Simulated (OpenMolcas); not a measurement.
## Multiconfigurational calculation, with input and output: Cr⁴⁺

Cr⁴⁺, among 2 point charges of −2.5 e at 2.3 Å, linear (D∞h), whose field is part of the energies. Computed at this level: state-averaged SS-CASPT2, IPEA shift 0.25, imaginary shift 0.1 hartree, closed shells 3s 3p correlated, active space 2 electrons in the shell 3d, basis ANO-RCC-VTZP, DKH2 scalar Hamiltonian, spin-orbit coupling by RASSI with atomic mean-field integrals (OpenMolcas).

Input file:
```
&GATEWAY
Coord
1

Cr 0.0 0.0 0.0
Basis=ANO-RCC-VTZP
Group=XYZ
NoMove
AngMom=0.0 0.0 0.0
AMFI
XField
1 Angstrom 0
0.000000 0.000000 2.300000 -2.500000
&SEWARD
&RASSCF
FileOrb=start.orb
Symmetry=1
Spin=3
nActEl=2 0 0
Inactive=3 6
Ras2=5 0
CIRoot=10 10 1
SDav=10
CIMx=300
Iter=120 100
PrWF=0.3
OrbListing=Nothing
MaxOrb=0
>>> COPY $Project.JobIph JOB001
&RASSCF
FileOrb=start.orb
Symmetry=1
Spin=1
nActEl=2 0 0
Inactive=3 6
Ras2=5 0
CIRoot=15 15 1
SDav=15
CIMx=300
Iter=120 100
PrWF=0.3
OrbListing=Nothing
MaxOrb=0
>>> COPY $Project.JobIph JOB002
&RASSI
NrOfJobIphs=2 10 15
1 2 3 4 5 6 7 8 9 10
1 2 3 4 5 6 7 8 9 10 11 12 13 14 15
IphNames
JOB001
JOB002
EJob
SpinOrbit
DIPRint=1.0
SOCoupling=1000.0
Subsets=2
Property=9
'ANGMOM' 1 'ANGMOM' 2 'ANGMOM' 3 'MLTPL  1' 1 'MLTPL  1' 2 'MLTPL  1' 3
'AMFI' 1 'AMFI' 2 'AMFI' 3
SOProperty=3
'ANGMOM' 1 'ANGMOM' 2 'ANGMOM' 3
>>> COPY JOB001 $Project.JobIph
&CASPT2
Multistate=10 1 2 3 4 5 6 7 8 9 10
NoMult
Frozen=2 3
IPEA=0.25
Imaginary=0.1
MaxIter=60
WThr=0.0 0.3 0.05
PrWF=0.5
NoMix
>>> COPY JOB002 $Project.JobIph
&CASPT2
Multistate=15 1 2 3 4 5 6 7 8 9 10 11 12 13 14 15
NoMult
Frozen=2 3
IPEA=0.25
Imaginary=0.1
MaxIter=60
WThr=0.0 0.3 0.05
PrWF=0.5
NoMix
```

The file start.orb holds starting orbitals from an earlier step. A driver script formed the levels outside the program, from RASSI's spin-orbit matrix and the CASPT2 energies (for multi-state variants, the effective Hamiltonian), averaged over the components of each term or state. The log and the time are those of the CASPT2 step.

Command:
```bash
OMP_NUM_THREADS=1 MOLCAS_MEM=1689 MOLCAS_PROJECT=a pymolcas a.inp > a.log  # once for each step of the input, in one work folder
```

Output (extracts):
```
--- CASPT2 ---
Orbital specifications:
      -----------------------

      Symmetry species                           1   2
                                                ag  au
      Frozen orbitals                            2   3
      Inactive orbitals                          1   3
      Active orbitals                            5   0
      Secondary orbitals                        22  23
      Deleted orbitals                           0   0
      Number of basis functions                 30  29
Type of calculation                        SS-CASPT2
      Fock operator                              state-specific
      IPEA shift                                 0.25
      Real shift                                 0.00
      Imaginary shift                            0.10
      The input orbitals will be transformed to quasi-canonical
Reference energy:       -1050.6200252852
      E2 (Non-variational):      -0.3025821998
      Shift correction:          -0.0000645931
      E2 (Variational):          -0.3026467929
      Total energy:           -1050.9226720781
      Residual norm:              0.0000002487
      Reference weight:           0.96093
      Contributions to the CASPT2 correlation energy
      Active & Virtual Only:         -0.0057913763
      One Inactive Excited:          -0.1113397198
      Two Inactive Excited:          -0.1854511037
Reference energy:       -1050.6200252852
      E2 (Non-variational):      -0.3025821998
      Shift correction:          -0.0000645931
      E2 (Variational):          -0.3026467928
      Total energy:           -1050.9226720780
      Residual norm:              0.0000002487
      Reference weight:           0.96093
      Contributions to the CASPT2 correlation energy
      Active & Virtual Only:         -0.0057913763
      One Inactive Excited:          -0.1113397197
      Two Inactive Excited:          -0.1854511037
::    CASPT2 Root  1     Total energy:  -1050.92267208
::    CASPT2 Root  2     Total energy:  -1050.92267208
::    CASPT2 Root  3     Total energy:  -1050.91587749
::    CASPT2 Root  4     Total energy:  -1050.91133614
::    CASPT2 Root  5     Total energy:  -1050.91133614
::    CASPT2 Root  6     Total energy:  -1050.90540630
::    CASPT2 Root  7     Total energy:  -1050.90540692
::    CASPT2 Root  8     Total energy:  -1050.85734592
::    CASPT2 Root  9     Total energy:  -1050.81869563
::    CASPT2 Root 10     Total energy:  -1050.81869560
--- CASPT2 ---
Orbital specifications:
      -----------------------

      Symmetry species                           1   2
                                                ag  au
      Frozen orbitals                            2   3
      Inactive orbitals                          1   3
      Active orbitals                            5   0
      Secondary orbitals                        22  23
      Deleted orbitals                           0   0
      Number of basis functions                 30  29
Type of calculation                        SS-CASPT2
      Fock operator                              state-specific
      IPEA shift                                 0.25
      Real shift                                 0.00
      Imaginary shift                            0.10
      The input orbitals will be transformed to quasi-canonical
Reference energy:       -1050.5526207153
      E2 (Non-variational):      -0.3155099889
      Shift correction:          -0.0000722613
      E2 (Variational):          -0.3155822502
      Total energy:           -1050.8682029655
      Residual norm:              0.0000002172
      Reference weight:           0.95817
      Contributions to the CASPT2 correlation energy
      Active & Virtual Only:         -0.0141396246
      One Inactive Excited:          -0.1078437546
      Two Inactive Excited:          -0.1935266097
Reference energy:       -1050.5448872145
      E2 (Non-variational):      -0.3159083526
      Shift correction:          -0.0000729218
      E2 (Variational):          -0.3159812744
      Total energy:           -1050.8608684889
      Residual norm:              0.0000001795
      Reference weight:           0.95801
      Contributions to the CASPT2 correlation energy
      Active & Virtual Only:         -0.0135978172
      One Inactive Excited:          -0.1094005328
      Two Inactive Excited:          -0.1929100026
::    CASPT2 Root  1     Total energy:  -1050.86820297
::    CASPT2 Root  2     Total energy:  -1050.86086849
::    CASPT2 Root  3     Total energy:  -1050.86086849
::    CASPT2 Root  4     Total energy:  -1050.84689893
::    CASPT2 Root  5     Total energy:  -1050.84700108
::    CASPT2 Root  6     Total energy:  -1050.84693769
::    CASPT2 Root  7     Total energy:  -1050.84690544
::    CASPT2 Root  8     Total energy:  -1050.82297658
::    CASPT2 Root  9     Total energy:  -1050.82298764
::    CASPT2 Root 10     Total energy:  -1050.79847540
::    CASPT2 Root 11     Total energy:  -1050.79830833
::    CASPT2 Root 12     Total energy:  -1050.77980156
::    CASPT2 Root 13     Total energy:  -1050.77980153
::    CASPT2 Root 14     Total energy:  -1050.77533040
::    CASPT2 Root 15     Total energy:  -1050.66839023
```

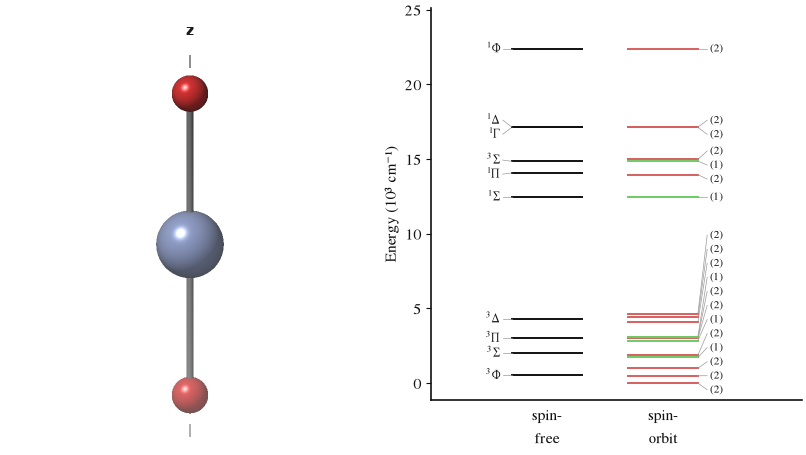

Cr⁴⁺ (3d²) among 2 point charges of −2.5 e at 2.3 Å, arranged as: linear (D∞h), with its levels. Labels give the representation in O, Td, D4 or D3 as the site allows (double group for half-integer spin) where it could be assigned and, in brackets, the degeneracy; spin-free states, where drawn, share the zero of the spin-orbit levels. The ground level is doubly degenerate, 100 % from states of spin multiplicity 3. Its principal g values are 0.00, 0.00 and 2.01, easy-axis. The next level lies at 494 cm⁻¹. The lowest spin-free state is ³Φ, from the free-ion F term; of the same spin there follow at 1,490 cm⁻¹ (³Σ), 2,490 cm⁻¹ (³Π) and 3,790 cm⁻¹ (³Δ) above it.

Results in brief:

```tsv
quantity	value
outcome	converged
energy of the lowest spin-free term	−1050.92267 hartree
energy of the lowest spin-orbit level	−1050.92502 hartree
CASPT2 correlation energy	−0.3026 hartree
largest spread among components of a term	36.7 cm⁻¹
lowest reference weight	0.953
hardware	1 CPU thread, shared host
wall time	3 s
```

Notes:

To bear in mind: point charges lack covalency, field too small at true ligand charges.
